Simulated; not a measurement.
**Single-point calculation, with input and output: CH4FGe (charge +1)**

System: CH4FGe, charge +1.
Method: RKS B3LYP-D4/def2-TZVPP.

The geometry comes from this level: PBE0-D4/def2-TZVP.

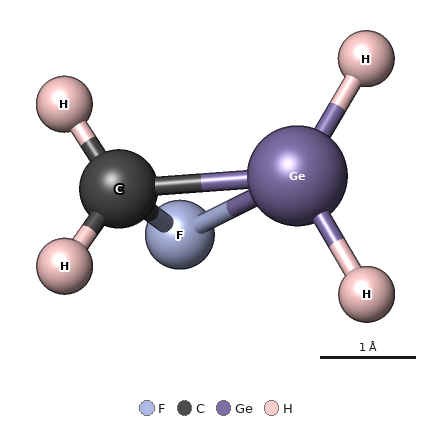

Figure 1. The input geometry (ball-and-stick view, seen at a tilt). Sticks mark near contacts. Bond lengths as drawn: C–F 1.46 Å, C–Ge 1.91 Å, C–H 1.09 Å, F–Ge 2.09 Å and Ge–H 1.52 Å.

The input
```yaml
crystal:
  periodic: [false, false, false]
  atoms:
    - {symbol: F, position_ang: [-0.788146, 0.690889, -0.836435]}
    - {symbol: C, position_ang: [-0.631450, -0.646521, -0.265790]}
    - {symbol: Ge, position_ang: [0.798114, 0.384387, 0.481762]}
    - {symbol: H, position_ang: [-0.429394, -1.346772, -1.070919]}
    - {symbol: H, position_ang: [-1.506822, -0.872780, 0.335822]}
    - {symbol: H, position_ang: [2.062422, 0.550685, -0.345288]}
    - {symbol: H, position_ang: [0.495276, 1.240111, 1.700847]}
basis:
  gaussian: {orbitals: def2-TZVPP}
total_charge: 1
hamiltonian: {xc: {name: B3LYP}, dispersion: d4}
```

Command:
```bash
dft run in.yaml --threads 2 --pin off --events-out ev --progress --plain --max-ram 4352MiB
```

What the program printed
```
Functional definition: B3LYP
  name "B3LYP"
  cite "Stephens, Devlin, Chabalowski & Frisch, J. Phys. Chem. 98, 11623 (1994) doi:10.1021/j100096a001"
  cite "Becke, Phys. Rev. A 38, 3098 (1988) doi:10.1103/PhysRevA.38.3098"
  cite "Lee, Yang & Parr, Phys. Rev. B 37, 785 (1988) doi:10.1103/PhysRevB.37.785"
  cite "Vosko, Wilk & Nusair, Can. J. Phys. 58, 1200 (1980) doi:10.1139/p80-159"
  parameter a0 = 0.2
  parameter ax = 0.72
  parameter ac = 0.81
  exchange = (1 - a0 - ax)*slater_x + ax*b88_x + a0*exact_x
  correlation = (1 - ac)*vwn_rpa_c + ac*lyp_c
961 factors; their error is unknown
mean field evaluation 1: about -60319.7411 eV, gradient 7.9e1 eV
mean field evaluation 2: about -60268.6026 eV, gradient 1.7e2 eV
mean field evaluation 4: about -60330.1800 eV, gradient 1.7e1 eV
mean field evaluation 8: about -60330.7038 eV, gradient 2.3e-1 eV
mean field evaluation 16: about -60330.9191 eV, gradient 3.2e-5 eV
mean field -60330.91914086 eV, -2217.1203846608 hartree, gradient 3.2e-5 eV, S^2 0.000000; 0 other end points of the search recorded, 0 dependent functions left out
reference -60330.91935787 eV, -2217.1203926360 hartree; 25, 25 occupied and 141, 141 virtual orbitals, 961 factors
Total energy: -60331.04655773 eV, -2217.1250671444 hartree
```

Results in brief

```tsv
quantity	value
outcome	converged
total energy	−60331.0466 eV
mean-field energy	−60330.9194 eV
dispersion energy	−0.1272 eV
SCF solution under orbital rotations	stable
hardware	2 threads of Intel Xeon, 15 GiB of memory available, shared host
wall time	2.3 s (CPU time 4.2 s)
peak memory	0.34 GiB
```
